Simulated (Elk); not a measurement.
# CsCaF3 (Pm-3m): optical spectra by all-electron TDDFT kernels and BSE, part 2 of 2

Wanted: ε₂ and ε(0) of CsCaF3 (Pm-3m) at five levels, with cost.

Elk 11.2.3 (patched build); LDA with a scissors shift, linear response and BSE, all-electron APW+lo. Known limits of the many-body steps: not at the basis limit; bindings not settled in the k mesh.

So far. Step 8 (Adiabatic LDA kernel): ε(0) = 2.13, tallest peak 4.07 at 12.22 eV. Step 10 (BSE): ε(0) = 1.27, tallest peak 2.88 at 9.97 eV; lowest state 8.904 eV.

### Step 11. BSE, triplet (no exchange term)

Level of this step: Bethe-Salpeter equation on LDA with a scissors shift, all-electron APW+lo (Elk).

Input file elk.in:

```
tasks
  185
  186
  187

xctype
  3

rgkmax
  8.5

gmaxvr
  18.0

lmaxapw
  10

lmaxo
  8

nxlo
  2

lorbcnd
  .true.

autolinengy
  .true.

tshift
  .false.

ngridk
  4 4 4

vkloff
  0.05 0.15 0.25

nempty
  10

swidth
  0.00551

scissor
  0.11382

gmaxrf
  2.5

wplot
  378 100 0
  0.0 0.6959

optcomp
  1 1
  2 2
  3 3

nvbse
  4

ncbse
  4

hxbse
  .false.

sppath
  './'

avec
  8.5425655846 0.0000000000 0.0000000000
  0.0000000000 8.5425655846 0.0000000000
  0.0000000000 0.0000000000 8.5425655846

atoms
  3
  'Cs.in'
  1
  0.0000000000 0.0000000000 0.0000000000
  'Ca.in'
  1
  0.5000000000 0.5000000000 0.5000000000
  'F.in'
  3
  0.0000000000 0.5000000000 0.5000000000
  0.5000000000 0.0000000000 0.5000000000
  0.5000000000 0.5000000000 0.0000000000
```

The run is started by

```bash
$ OMP_NUM_THREADS=4 elk > log
```

Numbers of over 12 decimals in the logs are rounded to 6 here.

The log of the run:

```text
┌─────────────────────────────────┐
│ Elk code version 11.2.3 started │
└─────────────────────────────────┘

┌────────────────────┐
│ Current task : 185 │
└────────────────────┘
Info(checkmt): changed muffin-tin radius of species 2 (Ca) from   2.4000 to   2.3025
Info(checkmt): changed muffin-tin radius of species 3 (F) from   2.0000 to   1.9188

Info(writehmlbse): setting up BSE Hamiltonian matrix
Info(hmldbse): 1 of 64 k-points
Info(hmldbse): 2 of 64 k-points
[... further progress lines ...]

Info(writehmlbse): BSE Hamiltonian matrix written to HMLBSE.OUT

┌────────────────────┐
│ Current task : 186 │
└────────────────────┘
Info(writeevbse): diagonalising the BSE Hamiltonian matrix

Info(writeevbse):
 BSE eigenvectors and eigenvalues written to EVBSE.OUT
 BSE eigenvalues written to EIGVAL_BSE.OUT

┌────────────────────┐
│ Current task : 187 │
└────────────────────┘

Info(dielectric_bse):
 dielectric tensor written to EPSILON_BSE_ij.OUT
 for components
  i = 1, j = 1
  i = 2, j = 2
  i = 3, j = 3

┌──────────────────┐
│ Elk code stopped │
└──────────────────┘
```

Run time: 3.3 min. Hardware: 4 threads of Arm Neoverse V1, shared host; peak memory 0.37 GiB; 14 min of CPU time.

The lowest triplet lies at 8.860 eV; without spin-orbit coupling triplets are dark, so no spectrum is read.

### Step 12. BSE, no direct term

elk.in, as its differences from that of step 11:

```diff
@@ -65,3 +65,3 @@
 
-hxbse
+hdbse
   .false.
```

The run is started by

```bash
$ OMP_NUM_THREADS=4 elk > log
```

The log of the run:

```text
┌─────────────────────────────────┐
│ Elk code version 11.2.3 started │
└─────────────────────────────────┘

┌────────────────────┐
│ Current task : 185 │
└────────────────────┘
Info(checkmt): changed muffin-tin radius of species 2 (Ca) from   2.4000 to   2.3025
Info(checkmt): changed muffin-tin radius of species 3 (F) from   2.0000 to   1.9188

Info(writehmlbse): setting up BSE Hamiltonian matrix
Info(hmlxbse): 1 of 64 k-points
Info(hmlxbse): 2 of 64 k-points
[... further progress lines ...]

Info(writehmlbse): BSE Hamiltonian matrix written to HMLBSE.OUT

┌────────────────────┐
│ Current task : 186 │
└────────────────────┘
Info(writeevbse): diagonalising the BSE Hamiltonian matrix

Info(writeevbse):
 BSE eigenvectors and eigenvalues written to EVBSE.OUT
 BSE eigenvalues written to EIGVAL_BSE.OUT

┌────────────────────┐
│ Current task : 187 │
└────────────────────┘

Info(dielectric_bse):
 dielectric tensor written to EPSILON_BSE_ij.OUT
 for components
  i = 1, j = 1
  i = 2, j = 2
  i = 3, j = 3

┌──────────────────┐
│ Elk code stopped │
└──────────────────┘
```

The job ended after 61 s (4 threads; peak memory 0.4 GiB; 5.5 min of CPU time).

ε(0) = 1.22, tallest peak 3.16 at 12.27 eV; lowest state 10.040 eV.

### Step 13. BSE, fewer transitions

elk.in, as its differences from that of step 12:

```diff
@@ -60,9 +60,6 @@
 nvbse
-  4
+  3
 
 ncbse
-  4
-
-hdbse
-  .false.
+  3
```

The run is started by

```bash
$ OMP_NUM_THREADS=4 elk > log
```

The log of the run:

```text
┌─────────────────────────────────┐
│ Elk code version 11.2.3 started │
└─────────────────────────────────┘

┌────────────────────┐
│ Current task : 185 │
└────────────────────┘
Info(checkmt): changed muffin-tin radius of species 2 (Ca) from   2.4000 to   2.3025
Info(checkmt): changed muffin-tin radius of species 3 (F) from   2.0000 to   1.9188

Info(writehmlbse): setting up BSE Hamiltonian matrix
Info(hmlxbse): 1 of 64 k-points
Info(hmlxbse): 2 of 64 k-points
[... further progress lines ...]

Info(writehmlbse): BSE Hamiltonian matrix written to HMLBSE.OUT

┌────────────────────┐
│ Current task : 186 │
└────────────────────┘
Info(writeevbse): diagonalising the BSE Hamiltonian matrix

Info(writeevbse):
 BSE eigenvectors and eigenvalues written to EVBSE.OUT
 BSE eigenvalues written to EIGVAL_BSE.OUT

┌────────────────────┐
│ Current task : 187 │
└────────────────────┘

Info(dielectric_bse):
 dielectric tensor written to EPSILON_BSE_ij.OUT
 for components
  i = 1, j = 1
  i = 2, j = 2
  i = 3, j = 3

┌──────────────────┐
│ Elk code stopped │
└──────────────────┘
```

Elapsed: 3.3 min, on 4 threads; peak memory 0.38 GiB.

ε(0) = 1.20, tallest peak 2.41 at 10.22 eV; lowest state 8.935 eV.

### Step 14. BSE, beyond Tamm-Dancoff

elk.in, as its differences from that of step 13:

```diff
@@ -60,6 +60,9 @@
 nvbse
-  3
+  4
 
 ncbse
-  3
+  4
+
+bsefull
+  .true.
```

The run is started by

```bash
$ OMP_NUM_THREADS=4 elk > log
```

The log of the run:

```text
┌─────────────────────────────────┐
│ Elk code version 11.2.3 started │
└─────────────────────────────────┘

┌────────────────────┐
│ Current task : 185 │
└────────────────────┘
Info(checkmt): changed muffin-tin radius of species 2 (Ca) from   2.4000 to   2.3025
Info(checkmt): changed muffin-tin radius of species 3 (F) from   2.0000 to   1.9188

Info(writehmlbse): setting up BSE Hamiltonian matrix
Info(hmlxbse): 1 of 64 k-points
Info(hmlxbse): 2 of 64 k-points
[... further progress lines ...]

Info(writehmlbse): BSE Hamiltonian matrix written to HMLBSE.OUT

┌────────────────────┐
│ Current task : 186 │
└────────────────────┘
Info(writeevbse): diagonalising the BSE Hamiltonian matrix

Info(writeevbse):
 BSE eigenvectors and eigenvalues written to EVBSE.OUT
 BSE eigenvalues written to EIGVAL_BSE.OUT

┌────────────────────┐
│ Current task : 187 │
└────────────────────┘

Info(dielectric_bse):
 dielectric tensor written to EPSILON_BSE_ij.OUT
 for components
  i = 1, j = 1
  i = 2, j = 2
  i = 3, j = 3

┌──────────────────┐
│ Elk code stopped │
└──────────────────┘
```

Elapsed: 7.5 min, on 4 threads; peak memory 0.45 GiB.

ε(0) = 1.27, tallest peak 2.88 at 9.97 eV; lowest state 8.904 eV.

### Step 15. BSE, another G cutoff than the screening file's

elk.in, as its differences from that of step 14:

```diff
@@ -48,3 +48,3 @@
 gmaxrf
-  2.5
+  3.5
 
@@ -64,5 +64,2 @@
   4
-
-bsefull
-  .true.
```

The run is started by

```bash
$ OMP_NUM_THREADS=4 elk > log
```

The log of the run:

```text
┌─────────────────────────────────┐
│ Elk code version 11.2.3 started │
└─────────────────────────────────┘

┌────────────────────┐
│ Current task : 185 │
└────────────────────┘
Info(checkmt): changed muffin-tin radius of species 2 (Ca) from   2.4000 to   2.3025
Info(checkmt): changed muffin-tin radius of species 3 (F) from   2.0000 to   1.9188

Info(writehmlbse): setting up BSE Hamiltonian matrix
Info(hmlxbse): 1 of 64 k-points
Info(hmlxbse): 2 of 64 k-points
[... further progress lines ...]

Error(getcfgq): the file is not of this copy's label : EPSINV.OUT
 make it anew with this program

Program received signal SIGSEGV: Segmentation fault - invalid memory reference.

Backtrace for this error:
```

Elapsed: 59 s, on 4 threads; peak memory 0.4 GiB.

The run stopped with an error after 59 s.

The program's words: Error(getcfgq): the file is not of this copy's label : EPSINV.OUT make it anew with this program Program received signal SIGSEGV: Segmentation fault - invalid memory reference.

The fault put into this input: another G cutoff than the screening file's.

### Step 16. The spectra together

All on the shifted 4×4×4 mesh, broadened by 0.15 eV. Times are wall times on 4 threads of Arm Neoverse V1, shared host, good to a factor of about two. BSE times leave out the screening step.

| level | ε(0) | tallest peak (eV) | height | lowest state (eV) | binding (eV) | time |
| --- | --- | --- | --- | --- | --- | --- |
| independent particles | 2.25 | 12.22 | 4.12 | - | - | 7.1 s |
| RPA with local fields | 2.08 | 12.27 | 3.92 | - | - | 68 s |
| bootstrap kernel | 2.54 | 11.42 | 9.57 | - | - | 68 s |
| adiabatic LDA kernel | 2.13 | 12.22 | 4.07 | - | - | 73 s |
| BSE | 1.27 | 9.97 | 2.88 | 8.904 | 1.132 | 4.3 min |
| BSE, triplet (no exchange term) | - | - | - | 8.860 | 1.176 | 3.3 min |
| BSE, no direct term | 1.22 | 12.27 | 3.16 | 10.040 | -0.004 | 61 s |
| BSE, fewer transitions | 1.20 | 10.22 | 2.41 | 8.935 | 1.101 | 3.3 min |
| BSE, beyond Tamm-Dancoff | 1.27 | 9.97 | 2.88 | 8.904 | 1.132 | 7.5 min |

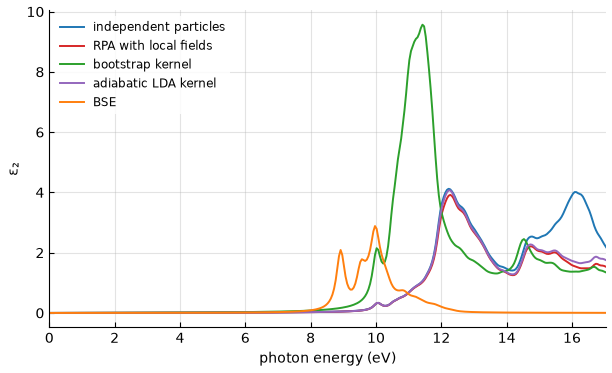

ε₂ at each level.

### Step 17. Outcome

| Item | Value |
| --- | --- |
| LDA gap | 6.82 eV |
| TB09 gap | 9.87 eV (loop not fully converged; the shift rests on it) |
| lowest exciton, BSE | 8.90 eV (not settled in the k mesh) |
| kernel nearest to BSE | bootstrap kernel |

**Reading.** Judged by the weight under ε₂ up to 1 eV above the direct gap, bootstrap kernel comes nearest to BSE (145 % of it); the others hold 18 % (independent particles), 18 % (adiabatic LDA kernel) and 17 % (RPA with local fields). BSE puts the lowest exciton at 8.90 eV, 1.13 eV under the least direct gap on this mesh; one mesh cell's Coulomb term is 1.09 eV, so the binding is not shown settled. Local fields lower ε(0) from 2.25 to 2.08. BSE gives 1.27 from its narrow window of bands, against 1.22 without the direct term. No kernel puts its tallest peak under the direct gap; smaller peaks under it are not judged by this test. The variant «triplet (no exchange term)» moves the lowest state by −0.044 eV. The variant «no direct term» moves the lowest state by +1.136 eV. The variant «fewer transitions» moves the lowest state by +0.031 eV. The variant «beyond Tamm-Dancoff» moves the lowest state by under 1 meV. The mesh is coarse, so peak shapes are jagged and only trends between levels carry over. The shifted mesh breaks the symmetry, so axes that should agree can differ.

[Paths, hosts, dates, memory and timing lines, banners, echoed tables and standing remarks are left out of the program output.]

[Logs are printed without paths, hosts, clocks, repeated set-up lines and the standing remarks that a program may print on its own settings, such as how far it seeks lower states.]

[Runs of the session that timed out or met a known fault of the program may be left out.]

[Hosts, paths, dates, database ids (printed as entryN), source tags and the programs' standing remarks are cut or masked in the printed files.]
